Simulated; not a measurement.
**MoS2: single-point calculation**

The run: single-point calculation of MoS2 (P1, 6 atoms in the cell). Method and program: DFT PBE, scalar-relativistic, plane waves, PAW, no spin polarisation.

The structure derives from an entry of the Crystallography Open Database. It belongs to a series of runs on one base structure; here: all atoms moved at random (sigma 0.3 A a component). Figures and captions count atoms from 1; the log counts them from 0 in places.

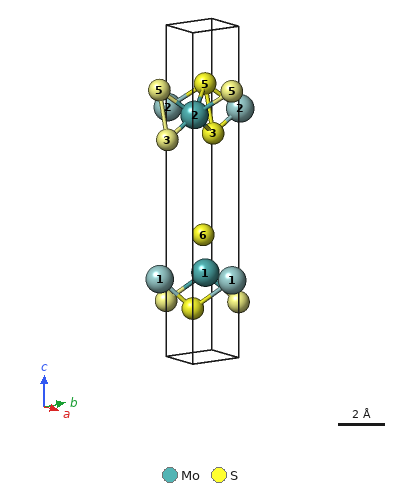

**Figure 1.** The input geometry (ball-and-stick view of the cell of the calculation, seen slightly off an axis; neighbours outside the cell are drawn fainter; atoms are numbered from 1 in the order of the input).

Input file:
```yaml
crystal:
  lattice:
    - [3.1855822578, 0.0, 0.0]
    - [-1.5927911289, 2.7587951611, 0.0]
    - [0.0, 0.0, 14.5104515858]
  atoms:
    - { symbol: Mo, position: [0.3105700751, 0.6778800568, 0.2465943754] }
    - { symbol: Mo, position: [0.6017444211, 0.2692887226, 0.7373989852] }
    - { symbol: S, position: [0.4648361914, 0.7551287283, 0.6690248739] }
    - { symbol: S, position: [0.6557333865, 0.2003015778, 0.1558574795] }
    - { symbol: S, position: [0.2819605931, 0.6870216298, 0.8164028702] }
    - { symbol: S, position: [0.6851553327, 0.4103792846, 0.3747214158] }
basis:
  ecutwfc: 420
kpoints:
  mp_grid: { grid: [12, 12, 2] }
hamiltonian:
  xc: pbe
scf:
  occupations: { method: gaussian, width: 0.05 }
output:
  forces: true
  stress: true
  eigenvalues: true
  write_density: true
  write_potential: true
  elf: true
  volumetric_format: npy
```

Hardware: 1 thread of Intel Xeon @ 2.50GHz (Skylake/Cascade Lake), 189 GiB of memory available, shared host.

Run as:
```bash
dft run input.yaml --threads 1 --pin off --max-ram 2560MiB --backend cpu --events-out ev --progress --plain --runs-dir out
```

The program's output:
```
Engine: dft, x86_64-unknown-linux-gnu
Pseudopotentials: kind: paw
Pseudopotential: Mo, paw, valence charge 14, recommended cutoff 420 eV (normal), Mo.paw
Pseudopotential: S, paw, valence charge 6, recommended cutoff 420 eV (normal), S.paw
Functional definition: PBE
  parameter kappa = 0.804
  parameter beta = 0.06672455060314922
  exchange = pbe_x(kappa = kappa, mu = beta*pi^2/3)
  correlation = pbe_c(beta = beta)
Crystal: 6 atoms, lattice volume = 127.523 Å³
Basis set: ecut = 420 eV, 2497 PW (Γ), exchange–correlation on 48×48×200 points (8 copies of the dense FFT grid, shifted against one another)
Bands: 32, of which v1, the nominal top of the filled ones, is band 26 counted from 1 (25 counted from 0)
Symmetry: 1 space group operations
Space group: P1 (ITA 1), of the structure as read, at distance tolerance 5.0e-5 Å
k-points: 148 of 288 (time reversal used)
Non-local potential: Mo, projectors of the file, l = 0: 3, l = 1: 2, l = 2: 2, l = 3: 1
Non-local potential: S, projectors of the file, l = 0: 2, l = 1: 2, l = 2: 2
PAW form: soft (Blöchl's): semilocal exchange-correlation on the pseudo side does not see the compensation charge
PAW one-centre angular grid: Mo, 590 points (default); XC on 64 Gauss nodes
PAW one-centre angular grid: S, 110 points (default); XC on 64 Gauss nodes
Initial density: superposition of atomic densities (neutral atoms: chi_scale 0, normalization atom), corrected by the library's trained network
Initial wavefunctions: pseudopotential atomic-orbital guess
Functional: x = pbe(κ = 0.804, μ = 0.2195149727645171), c = pbe(β = 0.06672455060314922)
SCF iter   1: F=—  HF=-13512.884945 eV  |F-HF|=—  |Δ(HF+E_count)|=         —  Δρ=9.91e-3  dr2=4.65e-1  ethr=1.77e-3  ⟨swp⟩=8.3  Hψ=25811  notcnv=0
preconditioner: auto → LDOS  [metal: Δε(μ)=0.002 eV  Ē_g=8.148 eV  σ=0.050 eV  W_gap=0.03  n_scr=28 (ndim 8)  ℏωp=19.7 eV  f_vac=0.227  D(μ)=2.12/eV (n_scr^D=8)  β→1.0]
SCF iter   2: F=—  HF=-13512.873578 eV  |F-HF|=—  |Δ(HF+E_count)|=   1.14e-2  Δρ=4.89e-3  dr2=1.45e-1  ethr=8.94e-4  ⟨swp⟩=2.9  Hψ=7975  notcnv=0  defer=153
SCF iter   3: F=—  HF=-13512.856213 eV  |F-HF|=—  |Δ(HF+E_count)|=   1.74e-2  Δρ=1.62e-3  dr2=1.92e-2  ethr=2.78e-4  ⟨swp⟩=2.9  Hψ=7691  notcnv=0  defer=162
SCF iter   4: F=—  HF=-13512.854621 eV  |F-HF|=—  |Δ(HF+E_count)|=   1.59e-3  Δρ=6.13e-4  dr2=2.96e-3  ethr=3.68e-5  ⟨swp⟩=2.0  Hψ=6545  notcnv=0  defer=162
SCF iter   5: F=—  HF=-13512.854340 eV  |F-HF|=—  |Δ(HF+E_count)|=   2.82e-4  Δρ=1.72e-4  dr2=1.29e-4  ethr=5.70e-6  ⟨swp⟩=2.0  Hψ=6227  notcnv=0  defer=160
SCF iter   6: F=—  HF=-13512.854331 eV  |F-HF|=—  |Δ(HF+E_count)|=   8.35e-6  Δρ=7.66e-5  dr2=3.16e-5  ethr=2.49e-7  ⟨swp⟩=2.0  Hψ=6883  notcnv=0  defer=160
SCF iter   7: F=—  HF=-13512.854263 eV  |F-HF|=—  |Δ(HF+E_count)|=   6.83e-5  Δρ=2.78e-5  dr2=1.49e-6  ethr=6.08e-8  ⟨swp⟩=1.7  Hψ=4964  notcnv=0  defer=160
SCF iter   8: F=—  HF=-13512.854264 eV  |F-HF|=—  |Δ(HF+E_count)|=   4.12e-7  Δρ=8.84e-6  dr2=1.25e-7  ethr=2.87e-9  ⟨swp⟩=2.0  Hψ=6650  notcnv=0  defer=160
SCF iter   9: F=-13512.854264 eV  HF=-13512.854264 eV  |F-HF|=1.90e-9  |Δ(HF+E_count)|=   5.91e-8  Δρ=2.42e-6  dr2=1.36e-8  ethr=1.92e-10  ⟨swp⟩=16.2  Hψ=37576  notcnv=0
SCF 1 converged in 9 iterations: F = -13512.854264 eV  dr2 = 1.36e-8
  greatest PAW one-centre occupation: 1.002 electrons in one spin orbital (limit 2), on the Mo atom at site 1 (counted from 0), in its partial waves of l = 1
SCF converged after 9 iterations
Free energy (F): -13512.854264 eV
Harris-Foulkes:  -13512.854264 eV  (|F-HF|=1.90e-9)
Internal energy: -13512.851891 eV  (E = F + TS)
E sigma→0 (E₀):  -13512.853077 eV
Entropy (-TS):   -0.002373 eV (-0.395 meV/atom)
Fermi energy:    8.621492 eV
--- Per-component energies (eV) ---
  E_band       = -464.397981
  E_kinetic    = 1364.236428
  E_local      = -6748.229063  (includes V_loc(G=0)·N_el)
  E_nonlocal   = 410.406820
  E_hartree    = 2825.414530
  E_xc         = -769.414661
  E_vxc        = -826.287468  (∫ρ·V_xc dr)
  E_paw        = -8809.848421  (= ΣΔE_a)
  E_vpaw       = -315.352930  (= ΣTr[D̂ρ^β])
  E_aug_tail   = 0.000096  (compensation charges beyond the density's cutoff)
  E_ewald      = -1785.417620
  E_smearing   = -0.002373  (= −TS)
  E_closure    = 0.000000  (closes the sum)
  Σ components = -13512.854264   (vs F -13512.854264, Δ=0.00e0)
--- Forces (eV/Å), atoms counted from 1 ---
  atom   1  Mo     1.22312999    -6.63886262    10.01101867
  atom   2  Mo    -0.59944620    18.56807006     6.51634506
  atom   3  S      1.05843848   -12.79761573   -19.37904353
  atom   4  S     -0.81071761     7.18319814    -7.67437442
  atom   5  S     -0.45909605    -5.77029076    12.85596369
  atom   6  S     -0.41231754    -0.54449786    -2.32990704
  max |Σ_I F_I| component: 8.93e-6 eV/Å
--- Stress (GPa, compression-positive) ---
       20.029859      -7.538815      -1.603556
       -7.538815      71.042342      -5.515625
       -1.603556      -5.515625      49.702318
  P = ⅓ Tr σ = 46.9248 GPa (469.248 kbar)
--- Band table (eV; the first three rows and the last of 148) ---
  k-point 0: bands = ["-53.1052", "-52.7971", "-27.9395", "-27.4979", "-27.2064", "-27.1379", "-26.9544", "-26.7796", "-9.0865", "-6.4676", "-4.9882", "-4.5052", "-0.2139", "1.0343", "1.8396", "2.1529", "2.8025", "3.8622", "4.3732", "5.2228", "6.3766", "6.6191", "7.0005", "7.2996", "8.1026", "8.5440", "9.2192", "9.6628", "9.7880", "10.7293", "10.9650", "11.5842"]
  k-point 1: bands = ["-53.1052", "-52.7971", "-27.9395", "-27.4979", "-27.2064", "-27.1379", "-26.9544", "-26.7796", "-9.0865", "-6.4677", "-4.9880", "-4.5055", "-0.2135", "1.0344", "1.8379", "2.1535", "2.8025", "3.8623", "4.3737", "5.2254", "6.3771", "6.6190", "7.0007", "7.2998", "8.0778", "8.5692", "9.2110", "9.6481", "9.8065", "10.7294", "10.9654", "11.5831"]
  k-point 2: bands = ["-53.1026", "-52.7930", "-27.9820", "-27.5061", "-27.2042", "-27.1515", "-26.9617", "-26.7905", "-8.9182", "-6.3735", "-4.9387", "-4.5786", "-0.1083", "1.1062", "1.9713", "2.2349", "2.6845", "3.6745", "4.4261", "5.3408", "5.7045", "6.4107", "7.1317", "7.6964", "8.1689", "8.3819", "9.2493", "9.3438", "9.5576", "10.7280", "11.1217", "11.6729"]
  k-point 147: bands = ["-53.0686", "-52.7402", "-28.4091", "-27.5305", "-27.2847", "-27.1785", "-27.1484", "-26.9887", "-6.8228", "-5.0252", "-5.0115", "-3.7733", "0.0400", "1.4546", "1.5004", "2.7588", "2.8531", "3.0640", "3.2240", "3.6700", "4.3178", "5.5687", "7.2063", "7.3065", "7.6178", "8.4109", "9.2074", "9.6841", "9.9098", "10.3590", "10.4776", "11.1262"]
```

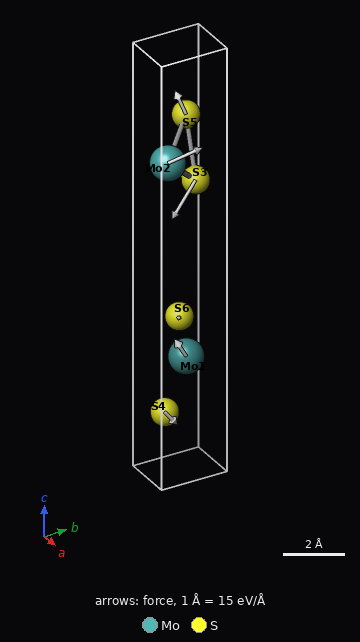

**Figure 2.** Forces on the atoms as white arrows (ball-and-stick view of the cell of the calculation, seen slightly off an axis; atoms are numbered from 1 in the order of the input). The largest act on S3 (23.25 eV/Å); Mo2 (19.69 eV/Å); S5 (14.10 eV/Å); Mo1 (12.07 eV/Å), among others. The geometry is not a stationary point of this energy.

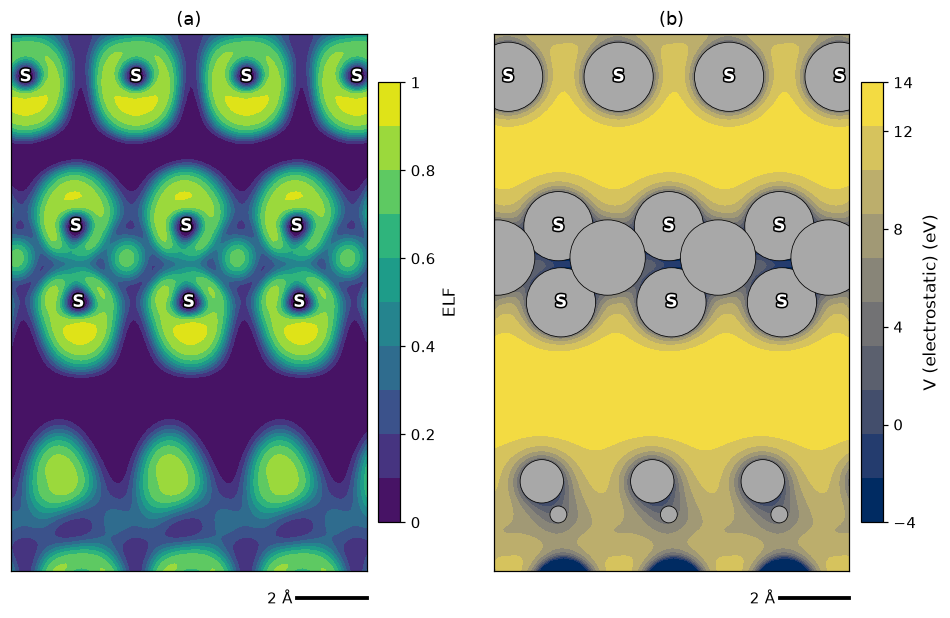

**Figure 3.** (a) electron localisation function; (b) electrostatic potential (local pseudopotential plus Hartree) felt by an electron on the (101) plane of the conventional cell. Grey discs, where drawn, cover atomic cores. S–S (2.20 Å): the ELF peaks at about 0.65 between the atoms. Outside the cores the potential energy rises away from the atoms and is highest about 2.2 Å from the nearest atoms; outside the discs it spans about 17 eV, and its zero is arbitrary. In a PAW calculation such maps are meaningful between the atoms, not at the nuclei.

Summary:

```csv
quantity,value
outcome,converged
space group (tolerance 0.01 Å),P1 (1)
electrons treated,52
free energy,−13512.8543 eV
Fermi energy,8.621 eV
gap on the k-point mesh,none (metallic)
pressure,46.92 GPa
largest force (length of the vector),23.248 eV/Å
wall time,2.1 min
peak memory,0.68 GiB
```
